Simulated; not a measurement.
# H on a two-dimensional sheet of WS₂: an adsorbate along a line and in height, part 3 of 3

A grid of calculations on H on a two-dimensional sheet of WS₂ (3 atoms of substrate and one adsorbate in a 1 × 1 cell), to see where the energy is lowest and how it rises around there.

DFT PBE+D3(BJ), scalar-relativistic, plane waves, PAW. Earlier steps stand in the parts before.

## 9. The run at (3.04 Å, 2.41 Å)

input.yaml reads:

```yaml
crystal:
  lattice:
    - [3.1595457183, 0.0, 0.0]
    - [-1.5797728592, 2.7362468565, 0.0]
    - [0.0, 0.0, 20.1521286713]
  atoms:
    - { symbol: S, position: [0.3333333333, 0.6666666667, 0.1984901975] }
    - { symbol: W, position: [0.6666666667, 0.3333333333, 0.2766985241] }
    - { symbol: S, position: [0.3333333333, 0.6666666667, 0.3549068581] }
    - { symbol: H, position: [0.8888888889, 0.1111111111, 0.4744972021], spin: 1.0 }
basis:
  ecutwfc: 420
kpoints:
  mp_grid: { grid: [9, 9, 1] }
hamiltonian:
  xc: pbe
  pseudopotentials: { kind: paw, paw: { folder: soft_1 } }
  dispersion: d3bj
scf:
  occupations: { method: gaussian, width: 0.05 }
output:
  forces: true
  eigenvalues: true
  populations: true
magnetization:
  spin_polarized: true
efield:
  axis: 3
  dipole_correction: true
  ramp_width: 0.04
```

Command:

```console
$ dft run input.yaml --threads 1 --pin off --max-ram 3072MiB --backend cpu --events-out ev --progress --plain --runs-dir out
```

The log of the run, cut to the lines that bear on the results:

```text
[...]
this state was not tested for a lower state beside it, because the mixer in use, unlike msr1, does not test its closes by its own steps (another_mixer; see scf.mixing.algorithm and scf.lower_state_search)
SCF converged after 13 iterations
Magnetization: 1.0000 μB (14.0000 up, 13.0000 down)
Absolute magnetization: 1.0051 μB (∫|ρ↑−ρ↓|, with the PAW one-centre terms)
[...]
  k-point 0 ↑: bands = ["-74.4554", "-38.7255", "-38.5451", "-38.5446", "-15.3491", "-13.7175", "-7.0095", "-3.8448", "-3.3257", "-3.3242", "-2.0800", "-2.0799", "-2.0787", "-0.3812", "2.4250", "2.4270", "2.5568", "2.5586"]
[...]
--- Löwdin populations: 4 sites ---
  site symbol       q [e]    m [muB]
     0      S      6.0928     0.0039
     1      W     13.5759     0.0267
     2      S      6.0802     0.0143
     3      H      1.0113     0.9507
  spilling = 0.008882 (of n_electrons = 27.000000)
```

Run time: 21 s. Hardware: 1 thread of Arm Neoverse V2, shared host; peak memory 0.43 GiB.

This gives gap on the mesh 1.67 eV; ionisation potential 5.75 eV (top face), 5.57 eV (bottom face); electron affinity 4.08 eV (top face), 3.91 eV (bottom face); dipole along +c -0.008 e·Å per cell.

## 10. Grid point (0.61 Å, 3.11 Å)

Edit input.yaml of step 9 so:

```diff
@@ -9,3 +9,3 @@
     - { symbol: S, position: [0.3333333333, 0.6666666667, 0.3549068581] }
-    - { symbol: H, position: [0.8888888889, 0.1111111111, 0.4744972021], spin: 1.0 }
+    - { symbol: H, position: [0.4444444444, 0.5555555556, 0.5092329867], spin: 1.0 }
 basis:
```

Command:

```console
$ dft run input.yaml --threads 1 --pin off --max-ram 3072MiB --backend cpu --events-out ev --progress --plain --runs-dir out
```

The log of the run, cut to the lines that bear on the results:

```text
Warning: RAYON_NUM_THREADS=1 ignored (pool sized by the plan → 1); use --threads N
[...]
[... 5 set-up lines as earlier in the session ...]
[...]
Crystal: 4 atoms, lattice volume = 174.221 Å³
[...]
--- Band table (eV; the first three rows and the last of 50) ---
  k-point 0 ↑: bands = ["-74.4172", "-38.6842", "-38.5054", "-38.5053", "-15.2996", "-13.6637", "-6.9023", "-3.5539", "-3.2806", "-3.2804", "-2.4477", "-2.0338", "-2.0336", "-0.5299", "2.4733", "2.4735", "2.6046", "2.6048"]
[...]
--- Löwdin populations: 4 sites ---
  site symbol       q [e]    m [muB]
     0      S      6.0930     0.0006
     1      W     13.5742     0.0068
     2      S      6.0896     0.0041
     3      H      1.0025     0.9863
  spilling = 0.008917 (of n_electrons = 27.000000)
```

It took 20 s on 1 thread of Arm Neoverse V2, shared host; peak memory 0.43 GiB.

Read from this run: gap on the mesh 1.92 eV; ionisation potential 5.78 eV (top face), 5.69 eV (bottom face); electron affinity 3.87 eV (top face), 3.77 eV (bottom face).

## 11. The map

62 points were computed, and 10 have no value (skipped by design, atoms too close, or no result). Energies in eV, from the lowest computed point:

```tsv
height of H4 above the plane of S3 (Å) ↓, position of H4 along the long diagonal of the hexagonal surface cell, from above S3 (Å) →	0.00	0.61	1.22	1.82	2.43	3.04	3.65	4.26	4.86
3.11	0.45	0.45	0.45	0.44	0.45	0.45	0.45	0.45	0.45
2.41	0.46	0.44	0.42	0.41	0.42	0.42	0.41	0.42	0.44
1.91	0.44	0.42	0.41	0.41	0.41	0.39	0.38	0.39	0.42
1.51	0.18	0.23	0.40	0.45	0.42	0.36	0.35	0.31	0.14
1.06	2.35	0.65	0.42	0.63	0.49	0.25	0.27	0.00	0.53
0.61	–	8.54	0.64	0.97	0.70	0.48	0.51	0.32	8.43
0.15	–	–	1.41	1.08	0.82	0.69	0.99	1.21	–
−0.30	–	–	–	–	2.15	1.00	1.19	–	–
```

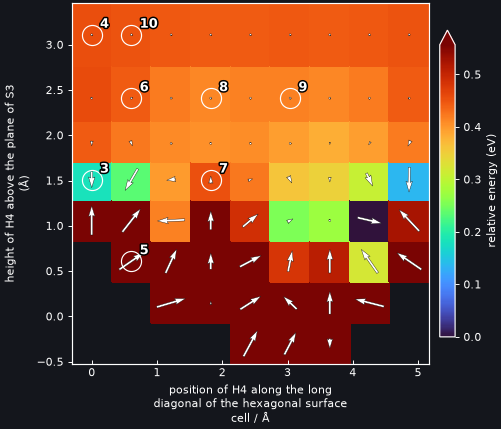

The map; numbers mark the steps of this session that print a point's run. The picture shows one coloured cell a grid point, arrows along the force (downhill), longer where it is stronger, one colour for all values above the top of the scale, blanks where no value was computed.

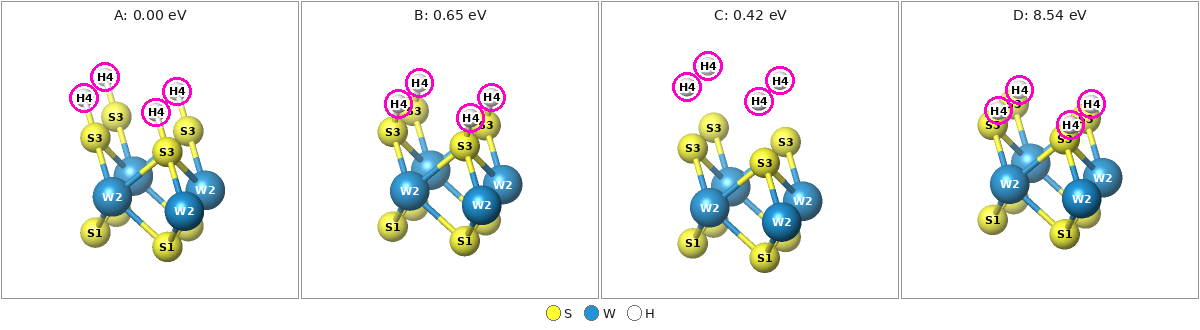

Structures on the grid, at one scale: A at (4.26 Å, 1.06 Å); B at (0.61 Å, 1.06 Å); C at (4.86 Å, 1.91 Å); D at (0.61 Å, 0.61 Å). Rings mark the moved atoms.

Geometry at the lowest point:

```xyz
4
Lattice="3.160 0.000 0.000 -1.580 2.736 0.000 0.000 0.000 20.152" Properties=species:S:1:pos:R:3 pbc="T T T"
S     0.000    1.824    4.000
W     1.580    0.912    5.576
S     0.000    1.824    7.152
H     3.686   -0.304    8.212
```

On the same grid, magnetic moment (μB per cell):

| height of H4 above the plane of S3 (Å) ↓, position of H4 along the long diagonal of the hexagonal surface cell, from above S3 (Å) → | 0.00 | 0.61 | 1.22 | 1.82 | 2.43 | 3.04 | 3.65 | 4.26 | 4.86 |
| --- | --- | --- | --- | --- | --- | --- | --- | --- | --- |
| 3.11 | 1.00 | 1.00 | 1.00 | 1.00 | 1.00 | 1.00 | 1.00 | 1.00 | 1.00 |
| 2.41 | 1.00 | 1.00 | 1.00 | 1.00 | 1.00 | 1.00 | 1.00 | 1.00 | 1.00 |
| 1.91 | 1.00 | 1.00 | 1.00 | 1.00 | 1.00 | 1.00 | 1.00 | 1.00 | 1.00 |
| 1.51 | 0.00 | 0.00 | 0.98 | 1.00 | 0.97 | 0.93 | 0.98 | 0.87 | 0.00 |
| 1.06 | 0.00 | 0.00 | 0.25 | 0.98 | 0.83 | 0.50 | 0.83 | 0.00 | 0.00 |
| 0.61 | – | 0.00 | 0.00 | 0.00 | 0.00 | 0.09 | 0.69 | 0.11 | 0.00 |
| 0.15 | – | – | 0.00 | 0.14 | 0.00 | 0.00 | 0.00 | 0.00 | – |
| −0.30 | – | – | – | – | 0.00 | 0.00 | 0.00 | – | – |

## 12. Outcome

This closing draws on all 3 parts.

| quantity | value |
| --- | --- |
| lowest point | (4.26 Å, 1.06 Å) [nearest 1 S at 1.61 Å] |
| highest computed point (blank points may lie higher) | (0.61 Å, 0.61 Å), 8.54 eV above the lowest |
| lowest point against the clean substrate (no gas reference taken off) | -14.084 eV |
| magnetic moment (μB per cell) | 0.00 at (0.00 Å, 1.06 Å) to 1.00 at (0.00 Å, 1.91 Å); 0.00 at the lowest point |
| time for all points | 24 min on 1 thread, shared host |

The lowest computed point is at (4.26 Å, 1.06 Å) [nearest 1 S at 1.61 Å]. The highest computed point, (0.61 Å, 0.61 Å) [nearest 1 S at 0.86 Å], lies 8.54 eV above the lowest. Between some neighbouring points the energy changes steeply, from close contacts of the rigid frames or a change of state; the map doesn't tell which. The host is rigid and the atom is kept to this plane, so wells and barriers of the map are not those of diffusion. The gap on the mesh closes on part of the grid. Spin-orbit coupling is left out, which matters for the bands of W. Where forces pass 15 eV/Å atoms stand far too close, the PAW spheres overlap strongly and those numbers are rough.

These are semilocal Kohn-Sham gaps, which aren't the measured quantity. Such gaps usually fall short of the measured ones.
